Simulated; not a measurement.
# C₂H₆N₂O: reading failed and doubtful runs

Aim: try 3 inputs for C₂H₆N₂O as typed, read how each ends, and find what has to change.

Computed with an electronic-structure code, Gaussian basis. Level: the settings change from run to run.

## (1) The geometry

The geometry comes from an earlier relaxation with PBE0-D4/def2-TZVP; it is a stationary point, not always the lowest conformer.

SMILES `C/N=C(\N)O`, 11 atoms, charge 0, spin multiplicity 1.

Atoms are counted from 1 here; the program's logs count them from 0.

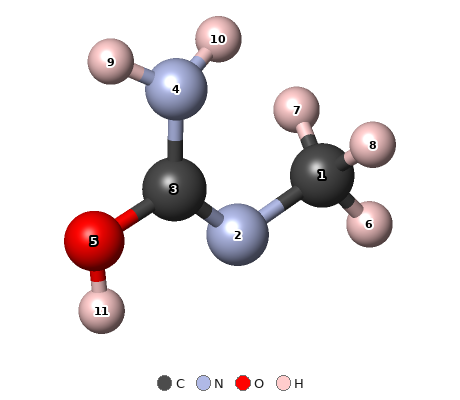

The geometry (carbon dark grey, nitrogen light blue, oxygen red, hydrogen pink); atoms are numbered from 1 in the order of the file.

Coordinates:

```xyz
11
C2H6N2O
C    -1.3598   -0.1006    0.7152
N    -0.3578   -0.9115    0.0763
C     0.6429   -0.3212   -0.4270
N     0.9020    1.0176   -0.4781
O     1.6067   -1.0283   -1.0489
H    -2.1508   -0.7415    1.1058
H    -0.9637    0.4726    1.5687
H    -1.8279    0.6145    0.0237
H     1.8455    1.2879   -0.6951
H     0.4151    1.6003    0.1791
H     1.3132   -1.9467   -0.9990
```

## (2) Input 1

The input, in.yaml:

```yaml
crystal:
  periodic: [false, false, false]
  atoms:
    - {symbol: C, position_ang: [-1.359782, -0.100620, 0.715237]}
    - {symbol: N, position_ang: [-0.357816, -0.911497, 0.076266]}
    - {symbol: C, position_ang: [0.642867, -0.321158, -0.427038]}
    - {symbol: N, position_ang: [0.902023, 1.017644, -0.478141]}
    - {symbol: O, position_ang: [1.606703, -1.028315, -1.048938]}
    - {symbol: H, position_ang: [-2.150779, -0.741493, 1.105799]}
    - {symbol: H, position_ang: [-0.963680, 0.472558, 1.568654]}
    - {symbol: H, position_ang: [-1.827881, 0.614486, 0.023672]}
    - {symbol: H, position_ang: [1.845505, 1.287908, -0.695146]}
    - {symbol: H, position_ang: [0.415051, 1.600333, 0.179099]}
    - {symbol: H, position_ang: [1.313191, -1.946746, -0.998962]}
basis:
  gaussian: {orbitals: "6-31++G**"}
total_charge: -1
magnetization: {spin_polarized: true, initial_magnetization: 1}
hamiltonian: {xc: {name: HF}}
correlation: {method: mp2, frozen_orbitals: {C: 0}}
accuracy: high
scf: {lower_state_search: light}
```

Started as:

```bash
dft run in.yaml --threads 4 --pin off --events-out ev --progress --plain --max-ram 10444MiB
```

Standard output:

```text
Functional definition: HF
  name "HF"
  cite "Fock, Z. Phys. 61, 126 (1930) doi:10.1007/BF01340294"
  parent pbe
  exchange = exact_x
  correlation = 0
Error: "frozen_orbitals" has no count for N
```

Wall time 0.05 s (4 threads of Intel Xeon Platinum 8375C at 2.90GHz, shared host).

**Diagnosis.** The program refused the input. Frozen orbitals are typed for one element alone, and the program wants a count for each. It also asks for charge -1 and multiplicity 2, another species or state than the molecule above. Fix: leave frozen_orbitals out, or give every element a count that its core really has.

## (3) Input 2

The input, in.yaml:

```yaml
crystal:
  periodic: [false, false, false]
  atoms:
    - {symbol: C, position_ang: [-1.359782, -0.100620, 0.715237]}
    - {symbol: N, position_ang: [-0.357816, -0.911497, 0.076266]}
    - {symbol: C, position_ang: [0.642867, -0.321158, -0.427038]}
    - {symbol: N, position_ang: [0.902023, 1.017644, -0.478141]}
    - {symbol: O, position_ang: [1.606703, -1.028315, -1.048938]}
    - {symbol: Xx, position_ang: [-2.150779, -0.741493, 1.105799]}
    - {symbol: H, position_ang: [-0.963680, 0.472558, 1.568654]}
    - {symbol: H, position_ang: [-1.827881, 0.614486, 0.023672]}
    - {symbol: H, position_ang: [1.845505, 1.287908, -0.695146]}
    - {symbol: H, position_ang: [0.415051, 1.600333, 0.179099]}
    - {symbol: H, position_ang: [1.313191, -1.946746, -0.998962]}
basis:
  gaussian: {orbitals: def2-mTZVPP}
hamiltonian: {xc: {name: B97M-V}}
accuracy: high
```

Launched as before.

Standard output:

```text
Error: YAML parse error: error: line 9 column 16: `Xx` is not an element symbol (H … Og, case-exact)
  --> <input>:9:16
   |
 7 |     - {symbol: N, position_ang: [0.902023, 1.017644, -0.478141]}
 8 |     - {symbol: O, position_ang: [1.606703, -1.028315, -1.048938]}
 9 |     - {symbol: Xx, position_ang: [-2.150779, -0.741493, 1.105799]}
   |                ^ `Xx` is not an element symbol (H … Og, case-exact)
10 |     - {symbol: H, position_ang: [-0.963680, 0.472558, 1.568654]}
11 |     - {symbol: H, position_ang: [-1.827881, 0.614486, 0.023672]}
   |
```

It took 0.05 s on 4 threads of Intel Xeon Platinum 8375C at 2.90GHz, shared host.

What is wrong: The program refused the input. An element symbol is wrong. Fix: correct the symbol.

## (4) Input 3

The input, in.yaml:

```yaml
crystal:
  periodic: [false, false, false]
  atoms:
    - {symbol: C, position_ang: [-2.991520, -0.221363, 1.573520]}
    - {symbol: N, position_ang: [-0.787195, -2.005293, 0.167785]}
    - {symbol: C, position_ang: [1.414307, -0.706549, -0.939484]}
    - {symbol: N, position_ang: [1.984451, 2.238817, -1.051910]}
    - {symbol: O, position_ang: [3.534747, -2.262293, -2.307663]}
    - {symbol: H, position_ang: [-4.731713, -1.631284, 2.432757]}
    - {symbol: H, position_ang: [-2.120097, 1.039627, 3.451039]}
    - {symbol: H, position_ang: [-4.021339, 1.351868, 0.052078]}
    - {symbol: H, position_ang: [4.060111, 2.833398, -1.529322]}
    - {symbol: H, position_ang: [0.913112, 3.520733, 0.394018]}
    - {symbol: H, position_ang: [2.889019, -4.282841, -2.197717]}
basis:
  gaussian: {orbitals: def2-SVP}
magnetization: {spin_polarized: true, initial_magnetization: 0}
hamiltonian: {xc: {name: PBE}}
scf: {lower_state_search: off}
output: {forces: true}
```

Same command.

Standard output:

```text
Functional definition: PBE
  name "PBE"
  cite "Perdew, Burke & Ernzerhof, Phys. Rev. Lett. 77, 3865 (1996) doi:10.1103/PhysRevLett.77.3865"
  parent pbe
  parameter kappa = 0.804
  parameter beta = 0.06672455060314922
  exchange = pbe_x(kappa = kappa, mu = beta*pi^2/3)
  correlation = pbe_c(beta = beta)
these checks for a lower state are left out or cut short: stability, starts, cluster_reference, orbital_swaps, neighbouring_geometries, increment
1151 factors; their error is unknown
mean field evaluation 1: about -7039.0986 eV, gradient 1.2e2 eV
mean field evaluation 2: about -6035.6835 eV, gradient 1.8e2 eV
mean field evaluation 4: about -6880.5459 eV, gradient 1.2e2 eV
mean field evaluation 8: about -7134.5635 eV, gradient 8.1e0 eV
mean field evaluation 16: about -7135.9085 eV, gradient 9.1e-1 eV
mean field evaluation 32: about -7141.6296 eV, gradient 2.9e-2 eV
mean field -7141.63009503 eV, -262.4500652216 hartree, gradient 6.3e-6 eV, S^2 6.902662; 0 other end points of the search recorded, 0 dependent functions left out
the calculation of the forces begins
reference -7141.63017033 eV, -262.4500679889 hartree; 20, 20 occupied and 80, 80 virtual orbitals, 1151 factors
Total energy: -7141.63017033 eV, -262.4500679889 hartree
Atom 0 at    -2.991520    -0.221363     1.573520 Å, force    -0.688787     0.401103     0.418853 eV/Å
Atom 1 at    -0.787195    -2.005293     0.167785 Å, force     0.375469     0.444314    -0.172733 eV/Å
Atom 2 at     1.414307    -0.706549    -0.939484 Å, force     0.142086    -0.682220    -0.134397 eV/Å
Atom 3 at     1.984451     2.238817    -1.051910 Å, force     0.370818     0.763615     0.424541 eV/Å
Atom 4 at     3.534747    -2.262293    -2.307663 Å, force    -0.996147    -0.772443     0.469722 eV/Å
Atom 5 at    -4.731713    -1.631284     2.432757 Å, force     0.750124     0.589637    -0.372706 eV/Å
Atom 6 at    -2.120097     1.039627     3.451039 Å, force    -0.320201    -0.497710    -0.732779 eV/Å
Atom 7 at    -4.021339     1.351868     0.052078 Å, force     0.417042    -0.627939     0.585379 eV/Å
Atom 8 at     4.060111     2.833398    -1.529322 Å, force    -0.919583    -0.238761     0.229438 eV/Å
Atom 9 at     0.913112     3.520733     0.394018 Å, force     0.500995    -0.550563    -0.641098 eV/Å
Atom 10 at     2.889019    -4.282841    -2.197717 Å, force     0.368184     1.170967    -0.074220 eV/Å
Dipole moment:     0.272710    -0.073018    -0.110732 e Å
Checks for a lower state left out: stability, starts, cluster_reference, orbital_swaps, neighbouring_geometries, increment
```

Wall time 2.2 s (4 threads of Intel Xeon Platinum 8375C at 2.90GHz, shared host).

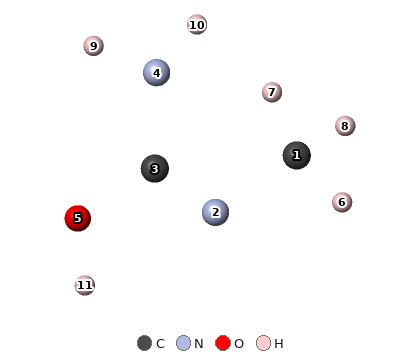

The geometry of this input.

Diagnosis: It ended without an error, which proves nothing about the input. The geometry is stretched to more than twice its size. The shortest distance is 2.12 Å (O5–H11), against 0.97 Å in the relaxed molecule. Its energy is no property of the relaxed molecule. To mend it, use the relaxed coordinates.

## (5) Summary

```tsv
input	level	ended	cause	time
1	MP2/6-31++G**	refused	frozen orbitals are typed for one element alone, and the program wants a count for each	0.05 s
2	B97M-V/def2-mTZVPP	refused	an element symbol is wrong	0.05 s
3	PBE/def2-SVP	converged	the geometry is stretched to more than twice its size	2.2 s
```

**Reading.** 2 refused, 1 converged. A refusal costs no computing time. The dangerous case is the input that converges on a wrong geometry, charge, spin, basis or grid: often only a look at the input shows it.
